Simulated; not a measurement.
# Relaxation around a Sr interstitial in Sr₂SnO₄

A Sr interstitial in Sr₂SnO₄, a crystal with space group I4/mmm: charge state −1, in a supercell of 57 atoms whose total spin moment was set to 1 μB. The atoms were relaxed with PBEsol.

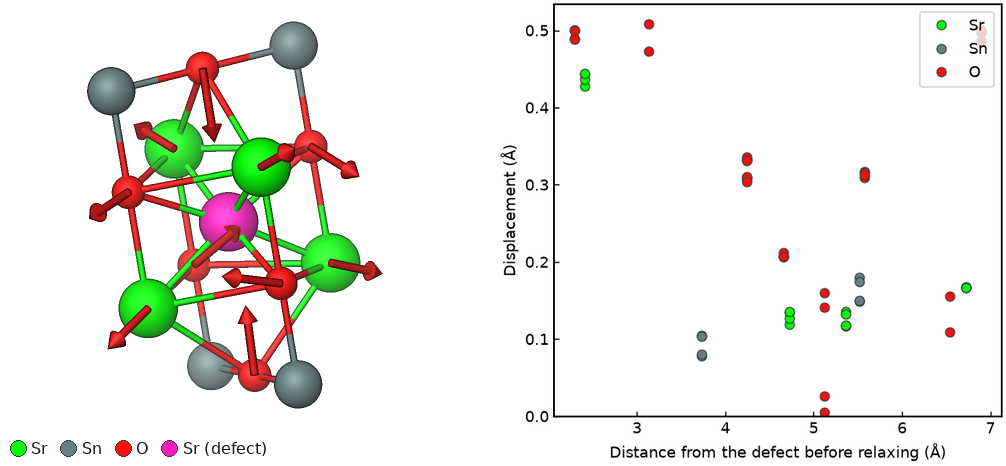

Left: the surroundings of the defect before relaxing, with arrows 3 times as long as the displacements. Right: how far each other atom moves.

The nearest neighbours of the Sr atom are four O and four Sr. Their distance from it grows from 2.35 to 2.60 Å on average. Most of their motion is sideways. Two O from farther out come as near as that, 2.64 Å away. The largest displacement of another atom is 0.51 Å; beyond 4.1 Å, half the shortest distance between a defect and its periodic image, no atom moves by more than 0.50 Å.

Measured cost: 1.7 min on 4 threads of Arm Neoverse V2, shared host (relaxation of atoms, PBEsol, spin-polarised, Sr17Sn8O32, 57 atoms, charge -1, k-mesh 1×1×1, cutoff 420 eV).
